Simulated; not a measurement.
# NbSi₂ in the zone of its parent lattice

NbSi₂ (space group P6₂22, No. 180); a = 4.819 Å and c = 6.592 Å. Its primitive cell is three times as large as that of a simpler lattice with three atoms a cell, if the elements that take turns on its sites are counted as one. Left: every level that holds over 1.5 % of a small-cell state at that k, drawn alike. Right: the same levels with an area in proportion to that share. Taken from a PBE calculation by the program (a plane-wave cutoff of 420 eV and 12 × 12 × 6 k-points). Zero is the Fermi level. Labels are those of the small cell's zone, taken as ideal.

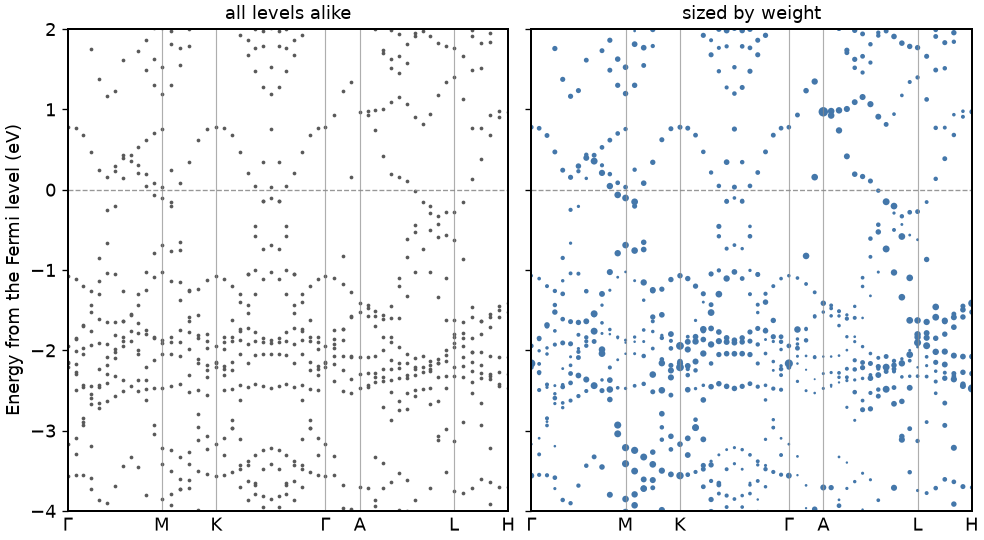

Levels that hold at least 0.8 of a state, those at one energy counted together, carry 3 % of the filled weight down to −4.0 eV, fragments under one half 69 %. Levels that share a state thus hold most of the filled weight in this range. Deeper bands aren't counted, and may be mixed less or more.

Spin–orbit coupling is left out.

Run time: 9.7 s on 4 threads of AMD EPYC 9R45 (Zen 5), shared host (SCF, states at listed k-points, bands and DOS, PBE, NbSi2, 9 atoms, k-mesh 12×12×6, cutoff 420 eV, dense mesh 12×12×8).
